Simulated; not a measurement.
**GeSe (Pnma): the PBE gap against the k mesh of the density**

Aim: see how gap, energy and time of GeSe (Pnma) follow the k mesh of the density.

Main program and level: unnamed code; DFT, PBE, plane waves, PAW.

The database entry behind the starting cell differs from later determinations by our own check (about 0.3 % short), so it need not match the best structure at ambient conditions.

## 1. The structure

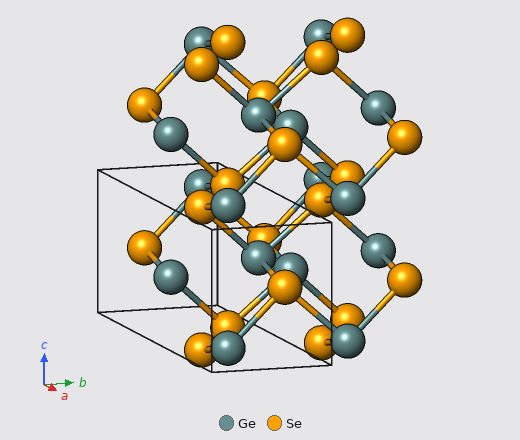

The starting structure, seen slightly off an axis (germanium teal, selenium orange). 1×2×2 cells are drawn. Some periodic images of atoms are drawn too.

The cell and positions come from the Crystallography Open Database and are kept as given unless a step says otherwise. The default PAW set here is soft_2. Its files were made with PBE.

## 2. k mesh of the density: 1×2×2

input.yaml

```yaml
crystal:
  lattice:
    - [10.79, 0.0, 0.0]
    - [0.0, 3.82, 0.0]
    - [0.0, 0.0, 4.38]
  atoms:
    - { symbol: Ge, position: [0.121, 0.75, 0.894] }
    - { symbol: Ge, position: [0.621, 0.75, 0.606] }
    - { symbol: Ge, position: [0.379, 0.25, 0.394] }
    - { symbol: Ge, position: [0.879, 0.25, 0.106] }
    - { symbol: Se, position: [0.852, 0.75, 0.497] }
    - { symbol: Se, position: [0.352, 0.75, 0.003] }
    - { symbol: Se, position: [0.648, 0.25, 0.997] }
    - { symbol: Se, position: [0.148, 0.25, 0.503] }
kpoints:
  mp_grid: { grid: [1, 2, 2] }
  band_path:
    path:
      - [0.0, 0.0, 0.0]
      - [0.5, 0.0, 0.0]
      - [0.5, 0.5, 0.0]
      - [0.0, 0.5, 0.0]
      - [0.0, 0.0, 0.5]
      - [0.5, 0.0, 0.5]
      - [0.5, 0.5, 0.5]
      - [0.0, 0.5, 0.5]
      - [0.0, 0.0, 0.3333333333]
    npoints: 1
hamiltonian:
  xc: pbe
scf:
  occupations: { method: fixed }
  n_extra_bands: 6
output:
  eigenvalues: true
```

On the command line:

```
$ dft run input.yaml --threads 3 --pin off --max-ram 92160MiB --backend cuda --events-out ev --progress --plain --runs-dir out --devices 1 --max-vram 13GiB
```

Numbers of over 12 decimals in the logs are rounded to 6 here.

Log:

```text
scf.n_extra_bands = 6 over 60 filled bands (N_el = 120.0): the run solves 66 bands
GPUs: using 1 of 1 available (devices: 1).
Engine: dft, x86_64-unknown-linux-gnu
Pseudopotentials: kind: paw
Pseudopotential: Ge, paw, valence charge 14, recommended cutoff 420 eV (normal), Ge.paw
Pseudopotential: Se, paw, valence charge 16, recommended cutoff 420 eV (normal), Se.paw
Functional definition: PBE
  parameter kappa = 0.804
  parameter beta = 0.066725
  exchange = pbe_x(kappa = kappa, mu = beta*pi^2/3)
  correlation = pbe_c(beta = beta)
concurrent solve slots: 2 of 3 are kept, ahead of what memory takes: no pass of the eigensolver takes more rounds on 2
device memory: the entry about to start is reckoned to put 2.8 GiB on a device that reports 68.5 GiB free (of which the cap on the GPU budget leaves the run 13.0 GiB)
GPU FFT provider: cuFFT
GPU libraries: cuBLAS 13.8.2, cuFFT 12.4.0, cuSOLVER 12.3.4
Crystal: 8 atoms, lattice volume = 180.534 Å³
Basis set: ecut = 420 eV, 3547 PW (Γ)
Bands: 66, of which v1, the nominal top of the filled ones, is band 60 counted from 1 (59 counted from 0)
Symmetry: 8 space group operations
Space group: Pnma (ITA 62), of the structure as read, at distance tolerance 5.7e-5 Å
k-points: 4
Non-local potential: Ge, projectors of the file, l = 0: 2, l = 1: 2, l = 2: 3, l = 3: 1
Non-local potential: Se, projectors of the file, l = 0: 2, l = 1: 2, l = 2: 3, l = 3: 1
PAW form: soft (Blöchl's): semilocal exchange-correlation on the pseudo side does not see the compensation charge
PAW one-centre angular grid: Ge, 590 points (default); XC on 64 Gauss nodes
PAW one-centre angular grid: Se, 590 points (default); XC on 64 Gauss nodes
Initial density: superposition of atomic densities (neutral atoms: chi_scale 0, normalization atom), corrected by the library's trained network
Initial wavefunctions: pseudopotential atomic-orbital guess
GPU buffer pool allocated for 60750 grid points (all kernels)
GPU transforms: local potential and band sums: pruned to the plane-wave sphere, on 75×25×30
Functional: x = pbe(κ = 0.804, μ = 0.219515), c = pbe(β = 0.066725)
SCF iter   1: F=—  HF=-39056.520065 eV  |F-HF|=—  |Δ(HF+E_count)|=         —  Δρ=5.52e-3  dr2=1.19e-1  ethr=1.77e-3  ⟨swp⟩=5.0  Hψ=836  notcnv=0  defer=12
preconditioner: auto → Resta (q_TF=auto, 2.549 Å⁻¹)  ε∞=3.0  [insulator: Δε(μ)=0.725 eV  Ē_g=17.519 eV  n_scr=56 (ndim 8)  ℏωp=24.7 eV  f_vac=0.000  ε∞_Penn≈3.0]
SCF iter   2: F=—  HF=-39056.488300 eV  |F-HF|=—  |Δ(HF+E_count)|=   3.18e-2  Δρ=2.39e-3  dr2=1.73e-2  ethr=9.91e-5  ⟨swp⟩=2.0  Hψ=365  notcnv=0  defer=16
SCF iter   3: F=—  HF=-39056.484508 eV  |F-HF|=—  |Δ(HF+E_count)|=   3.79e-3  Δρ=8.67e-4  dr2=1.82e-3  ethr=1.44e-5  ⟨swp⟩=2.2  Hψ=502  notcnv=0  defer=16
SCF iter   4: F=—  HF=-39056.484343 eV  |F-HF|=—  |Δ(HF+E_count)|=   1.65e-4  Δρ=3.59e-4  dr2=2.58e-4  ethr=1.51e-6  ⟨swp⟩=2.0  Hψ=505  notcnv=0  defer=16
SCF iter   5: F=—  HF=-39056.484322 eV  |F-HF|=—  |Δ(HF+E_count)|=   2.05e-5  Δρ=7.87e-5  dr2=8.79e-6  ethr=2.15e-7  ⟨swp⟩=2.0  Hψ=329  notcnv=0  defer=7
SCF iter   6: F=—  HF=-39056.484548 eV  |F-HF|=—  |Δ(HF+E_count)|=   2.26e-4  Δρ=3.31e-5  dr2=1.46e-6  ethr=7.33e-9  ⟨swp⟩=2.0  Hψ=497  notcnv=0  defer=7
SCF iter   7: F=—  HF=-39056.484548 eV  |F-HF|=—  |Δ(HF+E_count)|=   1.53e-7  Δρ=1.11e-5  dr2=1.51e-7  ethr=1.22e-9  ⟨swp⟩=2.0  Hψ=417  notcnv=0  defer=7
SCF iter   8: F=-39056.484548 eV  HF=-39056.484548 eV  |F-HF|=1.10e-8  |Δ(HF+E_count)|=   2.04e-7  Δρ=2.13e-6  dr2=6.78e-9  ethr=8.33e-11  ⟨swp⟩=7.5  Hψ=887  notcnv=0
SCF 1 converged in 8 iterations: F = -39056.484548 eV  dr2 = 6.78e-9
[...]
device memory: the entry about to start is reckoned to put 3.0 GiB on a device that reports 67.8 GiB free (of which the cap on the GPU budget leaves the run 13.0 GiB)
NSCF: frozen V_eff on 9 k-points
SCF converged after 8 iterations
Free energy (F): -39056.484548 eV
Harris-Foulkes:  -39056.484548 eV  (|F-HF|=1.10e-8)
Internal energy: -39056.484548 eV  (E = F + TS)
E sigma→0 (E₀):  -39056.484548 eV
Fermi energy:    8.839598 eV
--- Per-component energies (eV) ---
  E_band       = -2043.327019
  E_kinetic    = 916.762765
  E_local      = -18640.355212  (includes V_loc(G=0)·N_el)
  E_nonlocal   = -725.231525
  E_hartree    = 8698.761453
  E_xc         = -719.795535
  E_vxc        = -651.161432  (∫ρ·V_xc dr)
  E_paw        = -15705.714993  (= ΣΔE_a)
  E_vpaw       = -340.862178  (= ΣTr[D̂ρ^β])
  E_aug_tail   = -0.001200  (compensation charges beyond the density's cutoff)
  E_ewald      = -12880.910302
  E_smearing   = -0.000000  (= −TS)
  E_closure    = -0.000000  (closes the sum)
  Σ components = -39056.484548   (vs F -39056.484548, Δ=0.00e0)
--- Band table (eV) ---
  k-point 0: bands = [... 56 lower, 7.6324, 7.7824, 8.1055, 8.8396, 9.5165, 11.5919, 11.6997, 11.7084, ... 2 higher]
  k-point 1: bands = [... 56 lower, 7.9202, 7.9202, 8.5309, 8.5309, 10.2499, 10.2499, 10.9607, 10.9607, ... 2 higher]
  k-point 2: bands = [... 56 lower, 7.4139, 7.4139, 7.7008, 7.7008, 10.0244, 10.0244, 10.1226, 10.1226, ... 2 higher]
  k-point 3: bands = [... 56 lower, 6.6303, 6.6303, 7.3591, 7.3591, 11.8610, 11.8610, 12.2060, 12.2060, ... 2 higher]
```

The job ended after 7.2 s (1 × NVIDIA H100 80GB HBM3 (shared by 6 runs) with 3 threads of AMD EPYC 7R13 (Zen 3), shared host; peak memory 0.95 GiB).

The column dr2 measures how far the density is from self-consistency, as an energy; F and HF (Harris–Foulkes) agree once it is small.

Numbers from this step:

| Property | Result |
| --- | --- |
| gap | 0.5874 eV |
| valence top at | k = (0.000, 0.000, 0.333) |
| conduction bottom at | Γ |
| least direct gap | 0.6769 eV |

The gap is indirect, with the least direct gap 0.09 eV higher.

## 3. k mesh of the density: 2×4×4

input.yaml, as its differences from that of step 2:

```diff
@@ -15,3 +15,3 @@
 kpoints:
-  mp_grid: { grid: [1, 2, 2] }
+  mp_grid: { grid: [2, 4, 4] }
   band_path:
@@ -35 +35,5 @@
   eigenvalues: true
+  write_density: true
+  write_potential: true
+  elf: true
+  volumetric_format: npy
```

Log:

```text
[...]
GPUs: using 1 of 1 available (devices: 1).
[...]
GPU FFT provider: cuFFT
GPU libraries: cuBLAS 13.8.2, cuFFT 12.4.0, cuSOLVER 12.3.4
Crystal: 8 atoms, lattice volume = 180.534 Å³
Basis set: ecut = 420 eV, 3547 PW (Γ)
Bands: 66, of which v1, the nominal top of the filled ones, is band 60 counted from 1 (59 counted from 0)
[... 1 set-up line as in the run before ...]
[...]
k-points: 18 of 32
[...]
--- Band table (eV; the first three rows and the last of 18) ---
  k-point 0: bands = [... 56 lower, 7.5557, 7.7794, 8.0614, 8.7937, 9.5286, 11.5444, 11.6368, 11.6587, ... 2 higher]
  k-point 1: bands = [... 56 lower, 7.5078, 7.8733, 8.5459, 8.6624, 9.9320, 10.4118, 10.9888, 11.2972, ... 2 higher]
  k-point 2: bands = [... 56 lower, 7.8805, 7.8805, 8.4950, 8.4950, 10.2372, 10.2372, 10.9857, 10.9857, ... 2 higher]
  k-point 17: bands = [... 56 lower, 7.3853, 7.3853, 7.3853, 7.3853, 11.4481, 11.4481, 11.4481, 11.4481, ... 2 higher]
[key lines of the parts left out:]
SCF converged after 6 iterations
Free energy (F): -39057.959961 eV
Fermi energy:    8.793720 eV
```

Wall time 8.3 s (1 × NVIDIA H100 80GB HBM3 (shared by 6 runs) with 3 threads); peak memory 0.98 GiB; 9.4 s of CPU time.

This step gave:

```yaml
gap: 0.6394 eV
valence_top_at: k = (0.000, 0.000, 0.333)
conduction_bottom_at: Γ
least_direct_gap: 0.7349 eV
```

The gap is 0.639 eV, +0.052 eV from the run before at this level.

## 4. k mesh of the density: 2×6×6 (the default)

input.yaml, the sections that differ from step 3:

```yaml
kpoints:
  mp_grid: { grid: [2, 6, 6] }
  band_path:
    path:
      - [[0.0, 0.0, 0.0], [0.5, 0.0, 0.0], [0.5, 0.5, 0.0], [0.0, 0.5, 0.0], [0.0, 0.0, 0.0], [0.0, 0.0, 0.5], [0.5, 0.0, 0.5], [0.5, 0.5, 0.5], [0.0, 0.5, 0.5], [0.0, 0.0, 0.5]]
      - [[0.5, 0.0, 0.0], [0.5, 0.0, 0.5]]
      - [[0.0, 0.5, 0.0], [0.0, 0.5, 0.5]]
      - [[0.5, 0.5, 0.0], [0.5, 0.5, 0.5]]
    npoints: 10
scf:
  occupations: { method: fermi_dirac, width: 0.02 }
  n_extra_bands: 6
# crystal, hamiltonian, output: as in step 3
```

Log:

```text
[...]
GPUs: using 1 of 1 available (devices: 1).
[...]
GPU FFT provider: cuFFT
GPU libraries: cuBLAS 13.8.2, cuFFT 12.4.0, cuSOLVER 12.3.4
Crystal: 8 atoms, lattice volume = 180.534 Å³
Basis set: ecut = 420 eV, 3547 PW (Γ)
Bands: 66, of which v1, the nominal top of the filled ones, is band 60 counted from 1 (59 counted from 0)
[... 1 set-up line as in the run before ...]
[...]
k-points: 32 of 72
[...]
--- Band table (eV; the first three rows and the last of 32) ---
  k-point 0: bands = [... 56 lower, 7.5562, 7.7846, 8.0652, 8.7974, 9.5305, 11.5433, 11.6339, 11.6556, ... 2 higher]
  k-point 1: bands = [... 56 lower, 7.5495, 7.5908, 8.2485, 8.7089, 9.6775, 10.9821, 11.5239, 11.6550, ... 2 higher]
  k-point 2: bands = [... 56 lower, 7.4027, 8.3459, 8.3940, 8.8943, 9.9987, 10.3011, 10.4964, 10.9717, ... 2 higher]
  k-point 31: bands = [... 56 lower, 7.3891, 7.3891, 7.3891, 7.3891, 11.4494, 11.4494, 11.4494, 11.4494, ... 2 higher]
[key lines of the parts left out:]
SCF converged after 7 iterations
Free energy (F): -39057.912405 eV
Fermi energy:    9.219342 eV
```

The job ended after 14 s (1 × NVIDIA H100 80GB HBM3 (shared by 6 runs) with 3 threads; peak memory 1.1 GiB).

Numbers from this step:

* gap: 0.6361 eV
* valence top at: k = (0.000, 0.000, 0.333)
* conduction bottom at: Γ
* least direct gap: 0.7331 eV

The gap is 0.636 eV, −0.003 eV from the run before at this level.

## 5. k mesh of the density: 4×10×8

input.yaml, the sections that differ from step 4:

```yaml
kpoints:
  mp_grid: { grid: [4, 10, 8] }
  band_path:
    path:
      - [0.0, 0.0, 0.0]
      - [0.5, 0.0, 0.0]
      - [0.5, 0.5, 0.0]
      - [0.0, 0.5, 0.0]
      - [0.0, 0.0, 0.5]
      - [0.5, 0.0, 0.5]
      - [0.5, 0.5, 0.5]
      - [0.0, 0.5, 0.5]
      - [0.0, 0.0, 0.3333333333]
    npoints: 1
scf:
  occupations: { method: fixed }
  n_extra_bands: 6
output:
  eigenvalues: true
# crystal, hamiltonian: as in step 4
```

Log:

```text
[...]
GPUs: using 1 of 1 available (devices: 1).
[...]
GPU FFT provider: cuFFT
GPU libraries: cuBLAS 13.8.2, cuFFT 12.4.0, cuSOLVER 12.3.4
Crystal: 8 atoms, lattice volume = 180.534 Å³
Basis set: ecut = 420 eV, 3547 PW (Γ)
Bands: 66, of which v1, the nominal top of the filled ones, is band 60 counted from 1 (59 counted from 0)
[... 1 set-up line as in the run before ...]
[...]
k-points: 90 of 320
[...]
--- Band table (eV; the first three rows and the last of 90) ---
  k-point 0: bands = [... 56 lower, 7.5529, 7.7837, 8.0624, 8.7947, 9.5305, 11.5413, 11.6314, 11.6530, ... 2 higher]
  k-point 1: bands = [... 56 lower, 7.5522, 7.7709, 8.0596, 8.7557, 9.5993, 11.2402, 11.6315, 11.7251, ... 2 higher]
  k-point 2: bands = [... 56 lower, 7.5046, 7.8760, 8.5468, 8.6659, 9.9328, 10.4088, 10.9878, 11.2994, ... 2 higher]
  k-point 89: bands = [... 56 lower, 7.3872, 7.3872, 7.3872, 7.3872, 11.4481, 11.4481, 11.4481, 11.4481, ... 2 higher]
[key lines of the parts left out:]
SCF converged after 7 iterations
Free energy (F): -39057.942213 eV
Fermi energy:    8.828179 eV
```

The job ended after 15 s (1 × NVIDIA H100 80GB HBM3 (shared by 6 runs) with 3 threads; peak memory 0.98 GiB; 13 s of CPU time).

This step gave:

```
gap                  : 0.6381 eV
valence top at       : k = (0.000, 0.000, 0.333)
conduction bottom at : Γ
least direct gap     : 0.7358 eV
```

The gap is 0.638 eV, +0.002 eV from the run before at this level.

## 6. The series

Differences are against the last row; a negative gap means that bands overlap, and a run with a band path holds that path's time. Times are wall times on 1 × NVIDIA H100 80GB HBM3 (shared by 6 runs) with 3 threads of AMD EPYC 7R13 (Zen 3), shared host, good to a factor of about two.

```
k mesh of the density  gap (eV)  direct gap (eV)  gap error (eV)  energy error (meV/atom)  irreducible k   time
                1×2×2     0.587            0.677          −0.051                   +182.2              4  7.2 s
                2×4×4     0.639            0.735          +0.001                     −2.2             18  8.3 s
                2×6×6     0.636            0.733          −0.002                     +3.7             32   14 s
               4×10×8     0.638            0.736          +0.000                     +0.0             90   15 s
```

## 7. Outcome

```yaml
1x2x2: 0.587 eV
2x4x4: 0.639 eV
2x6x6: 0.636 eV
4x10x8: 0.638 eV
```

The gap holds to 0.02 eV from 2×4×4 on. At 1×2×2 the gap is off by −0.051 eV and the energy by +182 meV/atom. The gap is read over the mesh and added points near the edges, so meshes differ mainly through the density and, for a hybrid, the exchange operator.

[Paths, hosts, dates, memory and timing lines, banners, echoed tables and standing remarks are left out of the program output.]

[Logs are printed without paths, hosts, clocks, repeated set-up lines and the standing remarks that a program may print on its own settings, such as how far it seeks lower states.]

[Runs of the session that timed out or met a known fault of the program may be left out.]

[Cells called generated may have been cut or substituted from an entry of the Crystallography Open Database or the Materials Project.]

[Hosts, paths, dates, database ids (printed as entryN), source tags and the programs' standing remarks are cut or masked in the printed files.]
